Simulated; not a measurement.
# The refractive index n and extinction coefficient k of BaZrO₃

BaZrO₃, cubic, space group Pm3̄m (No. 221), a = 4.191 Å. The response was computed with PBEsol, from independent transitions between the bands, on a mesh of 6 × 6 × 6 k-points, with Gaussian lines of 0.17 eV full width. The curves follow from the dielectric function.

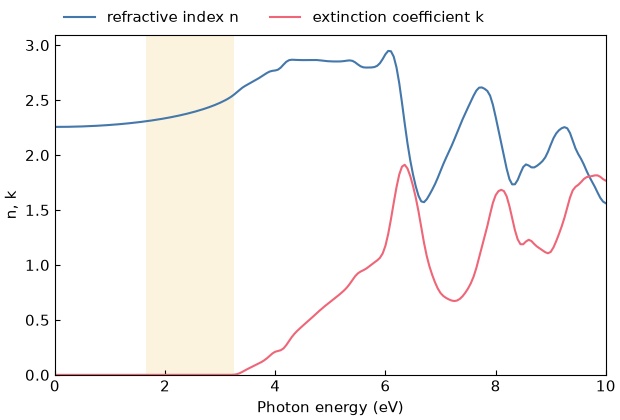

Far below the gap n is 2.26, and at 2 eV it has grown to 2.33. The smallest vertical gap on the mesh is 3.35 eV. Visible light is shaded.

Weak waves in the curves can still stem from the k-mesh. Excitons, which would raise the index near the gap, are left out. Local fields are left out too. PBEsol as a rule gives too small a gap, and with it too large a refractive index.

The run (SCF and optical response, PBEsol, BaZrO3, 5 atoms, k-mesh 6×6×6, cutoff 420 eV, dense mesh 6×6×6) took 24 s on 4 threads of AMD EPYC (Zen 3), shared host.
